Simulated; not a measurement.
# Monolayer YCBr: bands and energy distribution curves

A single sheet of YCBr, cut from the crystal (space group C2/m), with relaxed atoms (a = 3.660 Å and b = 3.818 Å in the plane at 61.4°). On the left, the states along lines of the zone; on the right, cuts at fixed wave vector, each scaled to its own maximum. Calculated with the LDA functional (a plane-wave cutoff of 420 eV and 12 × 12 × 1 k-points). Zero is the Fermi level.

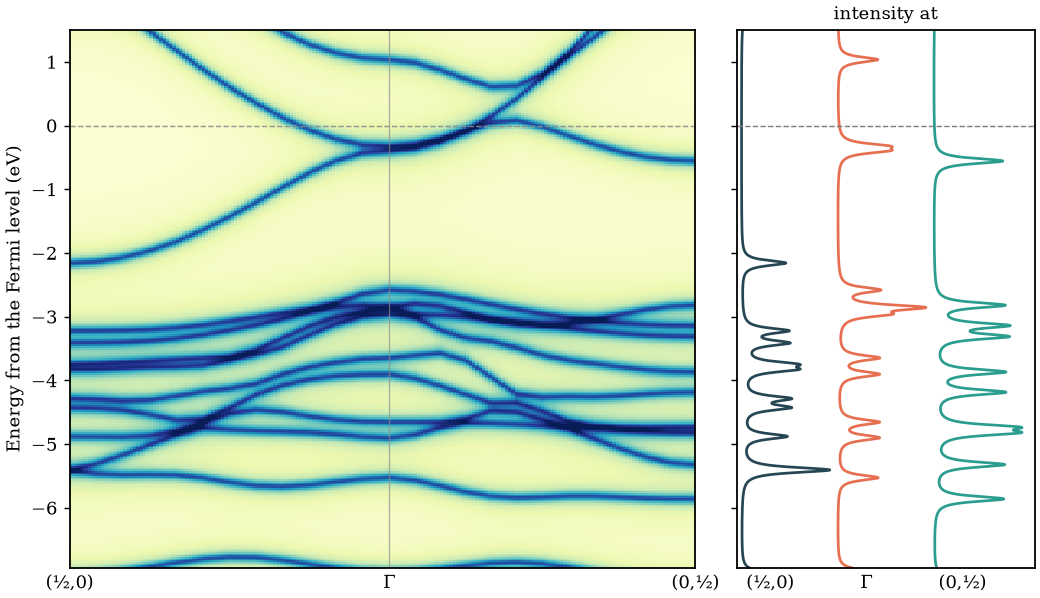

## Questions

1. At which energies does the curve at Γ peak, counting down from zero?
2. Is this a metal or does it have a gap?

## Answers

1. At −0.34, −0.38, −2.58 and −2.86 eV (and deeper ones).
2. Bands cross the Fermi level on this path, so the sheet is a metal in this calculation.

For this picture levels are drawn 100 meV wide (full width at half height), and joined by number between the computed points, so a crossing can look like a narrow gap; dark means much weight. Labels in brackets are fractions of the surface cell's reciprocal vectors. No photoemission matrix elements are included. Photoemission itself sees only the part below zero. Whether YCBr takes this crystal structure at room conditions isn't tested here. The run leaves spins out, which could split the bands at the Fermi level. Spin–orbit coupling is left out.

The run (SCF, states at listed k-points, fields at the nuclei and DOS, LDA, YCBr, 6 atoms, k-mesh 12×12×1, cutoff 420 eV) took 22 s on 2 threads of AMD EPYC 7R43 (Zen 3), shared host.
